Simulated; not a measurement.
# H_i (bond centre, by O) (0) in a 60-atom cell of RbIO3 (R3m), part 2 of 2

Wanted: the geometry of H_i (bond centre, by O) at charge 0 in RbIO3 (R3m), and the states that it brings. We take a cell of 60 host atoms with 1 H put in.

Plane-wave PAW DFT, PBEsol; relaxation and single points of a defect supercell.

So far: The starting structure; Relaxing the atoms, PBEsol.

**2. Relaxing the atoms, PBEsol (continued)**

Level of this step: plane-wave PAW DFT, PBEsol; relaxation of all atoms of a defect supercell.

The steps of the relaxation (22 of 30):

```tsv
step	energy less that of the first step (eV)	largest force component (eV/Å)
1	0.0000	111.4188
2	-23.5480	26.6759
4	-31.7049	3.4805
5	-32.3606	1.8144
7	-32.5427	1.8686
8	-32.6961	0.8351
9	-32.7927	0.5644
11	-33.0314	0.3126
12	-32.9743	2.2253
13	-33.0883	0.3103
15	-33.1925	0.6172
16	-33.2466	0.7392
18	-33.2964	0.3512
19	-33.3092	0.1244
20	-33.2723	0.2551
22	-33.3335	0.0974
23	-33.3393	0.2138
24	-33.3433	0.1482
26	-33.3500	0.1016
27	-33.3515	0.0564
29	-33.3524	0.0213
30	-33.3524	0.0111
```

Relaxation steps 7, 12, 20 were tried and not accepted.

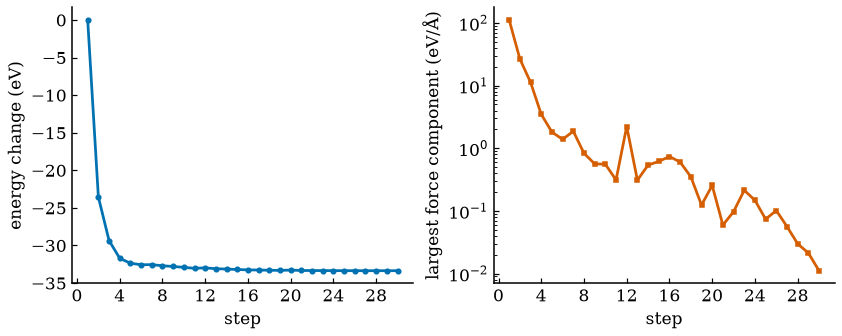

Energy and largest force along the relaxation.

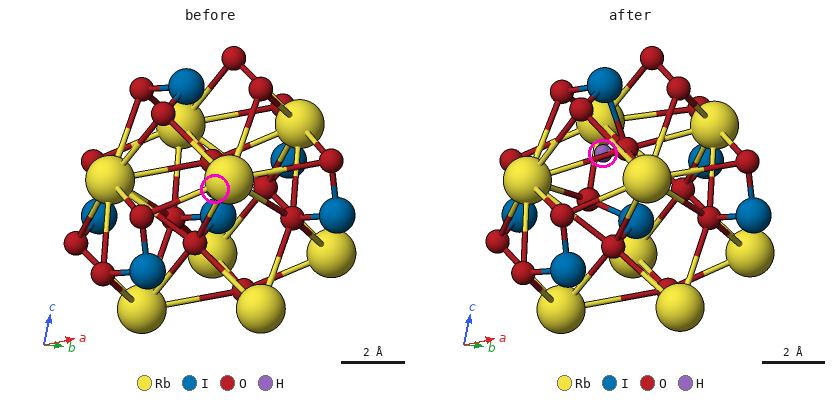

Before and after: the atoms that start within 5 Å of the centre. H61, which moves most, is ringed if it is among them. H lies hidden behind other atoms in this view.

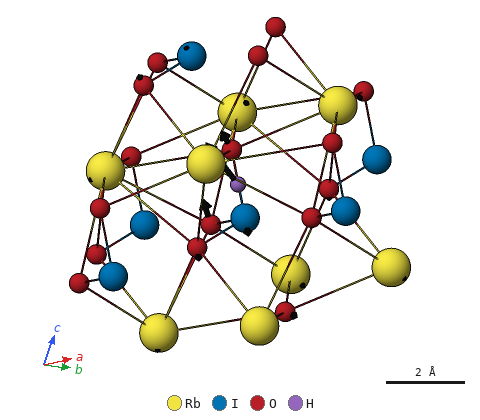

Displacements in the relaxation from the typed sites near the centre, scaled, the mean shift taken out; the longest in the cell stands for 1.46 Å.

The atoms that moved most (Å, from the sites as typed, ahead of the random displacement, the mean shift of all atoms taken out):

```tsv
atom	dx	dy	dz	length
H61	0.594	0.639	-1.174	1.462
O14	-0.023	0.500	-0.352	0.612
O23	-0.123	0.335	-0.312	0.473
I11	0.074	-0.236	0.112	0.272
O24	-0.106	0.008	0.197	0.224
O29	0.053	-0.197	0.084	0.221
O52	0.095	0.028	-0.177	0.203
O58	-0.061	0.130	-0.103	0.177
```

The largest force component ends at 0.0111 eV/Å, within the tolerance of 0.02 eV/Å. The energy fell by 33.35 eV, counted from the randomly displaced start.

Neighbours of H61 at the end:

```tsv
atom	distance (Å)
O23	0.985
O14	1.945
O43	2.397
I11	2.456
I40	2.578
Rb32	2.754
Rb1	2.801
O29	3.221
O58	3.233
```

Among the bonds that opened: O23–I11 1.83 to 2.55 Å.

**3. Single point on the relaxed structure**

Defect states can disperse in a cell of this size, so the energy is taken again at a 2×2×2 shifted mesh, on the relaxed structure. This run also reports how far each state near the gap is spread, and the spin density at the nuclei.

The sampling is now a 2×2×2 shifted mesh.

File q0_M1.point/input.yaml:

```yaml
crystal:
  checkpoint: "../q0_M1.relax.run"
  host: checkpoint
basis:
  ecutwfc: 420
  xc_grid: 2
hamiltonian:
  xc: pbesol
kpoints:
  mp_grid: { grid: [2, 2, 2], shift: [0.5, 0.5, 0.5] }
magnetization:
  spin_polarized: true
  initial_magnetization: 1
  spin_locking: { lock_magnetization: hard }
scf:
  occupations: { method: fermi_dirac, width: 0.01 }
  max_iter: 80
output:
  forces: true
  eigenvalues: true
  charged_corrections:
    epsilon: [4.11, 4.11, 3.51]
    static_epsilon: [9.15, 9.15, 7.48]
    defect_position: [0.509396, 0.436964, 0.317734]
  eigenstates: { localisation: true }
  populations: true
  efg: {}
checkpoint:
  read: "../q0_M1.relax.run"
  write: "../q0_M1.point.run"
  compress: false
  write_wavefunctions: false
  write_every: 100000
```

The run is started by

```console
$ dft run input.yaml --threads 4 --pin off --max-ram 7536MiB --backend cpu --events-out ev --progress --plain --runs-dir out
```

Numbers of over 12 decimals in the logs are rounded to 6 here.

The log of the run:

```text
[...]
crystal.checkpoint: the structure is that of <dir>, a `relax` run, at its step 30: its result, under pbesol at a charge of 0 e; 61 atoms read, 0 with a starting moment; crystal.structure_sha256 for this input is
Rb, I: output.efg is read without spin–orbit coupling, which moves field gradients at and beside such atoms by some per cent and up to a factor of two; PAW files take it under magnetization.noncollinear and magnetization.spin_orbit
[...]
Crystal: 61 atoms, lattice volume = 1080.247 Å³
Basis set: ecut = 420 eV, 21113 PW (Γ), exchange–correlation on 144×144×180 points (8 copies of the dense FFT grid, shifted against one another)
Bands: 326, of which v1, the nominal top of the filled ones, is band 265 counted from 1 (264 counted from 0)
Symmetry: 1 space group operations
[...]
k-points: 4 of 8 (time reversal used)
[...]
Stability of the state it starts from, as read at its close in the collinear treatment: not read negative (Ritz values of 1 − χ₀K, real part plus size of imaginary part, from 1.1 to 1.3, by its mixing steps under no symmetry); [...]
Starting moments: Σ|m| = 1 μB on 61 of 61 sites; this step starts from the density that it was given
[...]
iter 1 solved again at ethr=3.20e-6 eV; its pass at ethr=3.10e-3 eV (dr2=1.69e-2 eV) is discarded
[...]
SCF iter  10: F=-147964.619921 eV  HF=-147964.619921 eV  |F-HF|=1.11e-9  |Δ(HF+E_count)|=  3.78e-10  Δρ=3.74e-7 (↑3.74e-7 ↓3.35e-7)  dr2=5.23e-9  dr2_m=1.13e-10  M=1.000 μB ∫|m|=1.061 μB  ethr=5.30e-12  ⟨swp⟩=2.2  Hψ=6849  notcnv=0
SCF 1 converged in 10 iterations: F = -147964.619921 eV  dr2 = 5.23e-9
[...]
SCF converged after 10 iterations
[...]
an eigenvalue changed by more than its tolerance at an iteration that met the thresholds in force, so the SCF went on 1 time: the last check was not made
the last check of whether an eigenvalue changes by more than its tolerance under the output density was not made (no_room)
Magnetization: 1.0000 μB (265.0000 up, 264.0000 down)
Absolute magnetization: 1.0622 μB (∫|ρ↑−ρ↓|, with the PAW one-centre terms)
[...]
Per-site moments (μB) at R_I (Å): [(0.000326603, 1.155508), (0.000204031, 1.231556), (0.000703899, 1.240270), [... 58 left out ...]
Free energy (F): -147964.619921 eV
[...]
Internal energy: -147964.619921 eV  (E = F + TS)
E sigma→0 (E₀):  -147964.619921 eV
Fermi energy:    7.118614 (↑ 7.750712, ↓ 6.503709) eV
[...]
--- Forces (eV/Å), atoms counted from 1 ---
  atom   1  Rb    -0.00324004     0.01240019    -0.00940174
  atom   2  Rb     0.00022389    -0.01362546     0.00301755
  [... 1 atom left out ...]
  atom   4  Rb     0.00967139     0.00628928    -0.00221967
  atom   5  Rb    -0.00033804     0.00456944    -0.00787007
  [... 5 atoms left out ...]
  atom  11  I     -0.02068614     0.10683268    -0.05433802
  [... 2 atoms left out ...]
  atom  14  O     -0.03394449    -0.04673158     0.07704217
  [... 2 atoms left out ...]
  atom  17  O      0.01844455    -0.01908207     0.00177807
  [... 5 atoms left out ...]
  atom  23  O      0.00593250    -0.14746203     0.02515373
  [... 5 atoms left out ...]
  atom  29  O      0.05203554     0.02287289     0.04674503
  atom  30  O     -0.02361710    -0.01771488    -0.00558212
  [... 1 atom left out ...]
  atom  32  Rb     0.00258485     0.00854697     0.00046244
  [... 28 atoms left out ...]
  atom  61  H     -0.02950638     0.02556747     0.01443929
  max |Σ_I F_I| component: 6.79e-5 eV/Å
--- PAW observables at the nuclei: V_zz in 10²¹ V/m², potentials from the cell's mean, atoms counted from 1 ---
  [... 6 lines on atoms farther from the defect left out ...]
  atom   4  Rb V_zz =    -1.275805   η = 0.4173   by run symmetry: allowed
            electrostatic potential = -5307.698258 V   contact ρ = 361341.283751 e/Å³   contact ρ_s (e/Å³): all electrons +0.018722, valence +0.018642
  atom   5  Rb V_zz =    -0.587913   η = 0.3410   by run symmetry: allowed
[...]
atom  11  I  V_zz =   -72.961379   η = 0.6327   by run symmetry: allowed
[...]
atom  14  O  V_zz =   +14.247806   η = 0.0956   by run symmetry: allowed
[...]
atom  17  O  V_zz =   +13.798651   η = 0.0706   by run symmetry: allowed
[...]
atom  23  O  V_zz =   -10.390964   η = 0.6770   by run symmetry: allowed
[...]
atom  29  O  V_zz =   +14.685193   η = 0.0248   by run symmetry: allowed
[...]
atom  30  O  V_zz =   +13.633809   η = 0.0644   by run symmetry: allowed
[...]
atom  32  Rb V_zz =    -1.764735   η = 0.2436   by run symmetry: allowed
[...]
atom  61  H  V_zz =    +3.714957   η = 0.0742   by run symmetry: allowed
[...]
--- Band table (eV; the first three rows and the last of 8) ---
[...]
[... further k-points left out ...]
--- Löwdin populations: 61 sites ---
  site symbol       q [e]    m [muB]
     0     Rb      8.2226     0.0011
     1     Rb      8.2249    -0.0001
  [... 1 atom left out ...]
     3     Rb      8.2234     0.0008
     4     Rb      8.2239    -0.0003
  [... 5 atoms left out ...]
    10      I     15.1427     0.4450
  [... 2 atoms left out ...]
    13      O      6.8503     0.1142
  [... 2 atoms left out ...]
    16      O      6.8956     0.0053
  [... 5 atoms left out ...]
    22      O      6.8377     0.1056
  [... 5 atoms left out ...]
    28      O      6.8541     0.1284
    29      O      6.9042     0.0048
  [... 1 atom left out ...]
    31     Rb      8.2219     0.0002
  [... 28 atoms left out ...]
    60      H      0.6678    -0.0009
  spilling = 0.009617 (of n_electrons = 529.000000)
```

The job ended after 4 min (4 threads of Arm Neoverse V2, shared host; peak memory 6.6 GiB; 15 min of CPU time).

In the SCF lines HF is the Harris–Foulkes energy and dr2 the Hartree energy of the density residual, in eV; the loop may stop once dr2 is under the threshold and the program's other checks hold. Hψ counts applications of the Hamiltonian.

Under PBEsol at a 2×2×2 shifted mesh the largest force component on this structure is 0.15 eV/Å, so it isn't at rest in these settings.

States next to the filling edge at the first k-point, on the run's own zero (eigenstates.tsv). The participation number counts the atoms that a state is spread over, of 61; bands count from 0.

```tsv
spin	band	energy (eV)	occupation	participation	largest share on	share
down	258	5.096	1.00	30.0	O52	0.08
down	259	5.144	1.00	24.2	O58	0.11
down	260	5.166	1.00	31.2	O52	0.07
down	261	5.278	1.00	36.1	O26	0.05
down	262	5.388	1.00	31.1	O52	0.10
down	263	5.599	1.00	16.7	O52	0.13
down	264	7.480	0.00	5.7	I11	0.36
down	265	8.556	0.00	37.9	I11	0.06
down	266	8.832	0.00	39.0	I41	0.05
down	267	9.054	0.00	35.9	I9	0.06
down	268	9.197	0.00	33.0	I11	0.08
up	259	5.115	1.00	26.7	O58	0.11
up	260	5.146	1.00	31.1	O52	0.08
up	261	5.252	1.00	34.3	O52	0.07
up	262	5.362	1.00	33.5	O52	0.09
up	263	5.508	1.00	23.5	O52	0.10
up	264	6.990	1.00	6.2	I11	0.34
up	265	8.521	0.00	34.5	I11	0.08
up	266	8.805	0.00	38.6	I11	0.05
up	267	9.034	0.00	37.2	I38	0.05
up	268	9.153	0.00	31.5	I11	0.09
up	269	9.453	0.00	36.6	I12	0.06
```

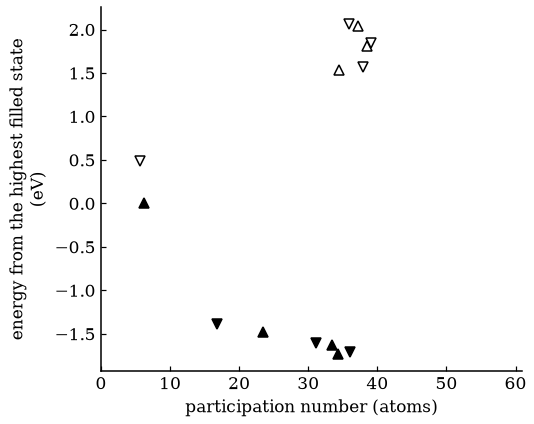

States next to the filling edge at the first k-point: energy against spread. Filled marks are occupied, open marks empty; triangles up and down are the spins.

Under PBEsol at the first k-point of a 2×2×2 shifted mesh, the highest filled state is spin up, spread over 6 of 61 atoms, and the lowest empty one, 0.49 eV above it, is spin down, spread over 6 of 61 atoms.

Löwdin populations of the atoms near the centre, and their excess over far atoms of the same element, which can also hold differences between inequivalent host sites (the log counts sites from 0):

```tsv
atom	distance from the centre (Å)	electrons	excess
I11	1.17	15.143	0.512
O23	1.38	6.838	-0.070
H61	1.46	0.668	-
O14	1.92	6.850	-0.057
O29	2.27	6.854	-0.053
O17	2.82	6.896	-0.012
O30	2.83	6.904	-0.003
Rb5	3.31	8.224	-0.002
```

The largest moments in the atoms' spheres: O29 0.10, O14 0.10, I11 0.10, O24 0.05, O23 0.04, O52 0.02 μB.

Contact couplings A = (2/3) μ0 ge μB gN μN ρs / (2S h), for each element's most abundant magnetic isotope:

```tsv
atom	isotope	distance from the centre (Å)	contact spin density (e/Å³)	A (MHz)
I40	127I	3.66	1.38	184.6
O24	17O	3.69	0.803	-72.1
I42	127I	5.48	0.362	48.4
I11	127I	1.17	-0.309	-41.2
O23	17O	1.38	0.323	-29.0
O17	17O	2.82	0.197	-17.7
I9	127I	4.63	0.132	17.7
I10	127I	4.61	-0.121	-16.1
O52	17O	5.53	0.145	-13.0
O14	17O	1.92	0.110	-9.9
```

From the caveats of place-levels on the PBEsol run of this state at a 2×2×2 shifted mesh, each cut to its opening words:

- charge 0 (1 μB): its sublattices stand up to 0.0127 Å off the host's, which by the two runs' forces adds about +0.02 eV to its energy against the host's, and moves the band [...]

**4. Results**

| Property | Result |
| --- | --- |
| charge | 0 |
| total moment | 1.00 μB, locked in the input |
| energy gained in the first finished relaxation of this state as set up | 33.35 eV, from the start as set up |
| largest displacement from the places given at the start | 1.46 Å |
| neighbours of H61 | O 0.98, O 1.94, O 2.40, I 2.46, I 2.58, Rb 2.75, Rb 2.80 Å |
| highest filled state at the first k-point | spin up, spread over 6 of 61 atoms |
| lowest empty state at the first k-point | 0.49 eV above it, spin down, spread over 6 of 61 atoms |
| largest contact hyperfine coupling | 185 MHz (127I, I40) |

In words: At charge 0 the cell relaxes by 33.35 eV from its start (a figure that depends in part on that start) in its first finished relaxation; after the last one (PBEsol) atoms stand up to 1.46 Å from the places given at the start; at the first k-point the highest filled state is spread over 6 of 61 atoms and the lowest empty one lies 0.49 eV above it. place-levels (PBEsol) holds charge 0 at 1 μB, and puts (+1/0) at 1.96 eV (no change of the lowest state) and (0/−1) at 1.73 eV (no change of the lowest state) above the valence top, with a gap of 2.45 eV. The energy fell by 33.352 eV from the randomly displaced start; against the sites as typed, H61 ends farthest off, by 1.46 Å, once the mean shift is taken out. H61 ends 1.46 Å from where it was put, so the defect's name tells the start alone. Keep in mind: PBEsol makes the gap too small and tends to spread out bound carriers; spin–orbit coupling, which can matter with heavy atoms, is left out; force components of up to 0.15 eV/Å remain in a run at the final settings.

[Logs are printed without paths, hosts, clocks, repeated set-up lines and the standing remarks that a program may print on its own settings, such as how far it seeks lower states.]

[Hosts, paths, dates, database ids (printed as entryN), source tags and the programs' standing remarks are cut or masked in the printed files.]

[A defect's name tells the site on which it was built; relaxed atoms can leave that site.]

[For some hosts the program warned that the k-mesh of the response run may be too coarse for force constants and the static dielectric constant; such warnings are not shown here.]
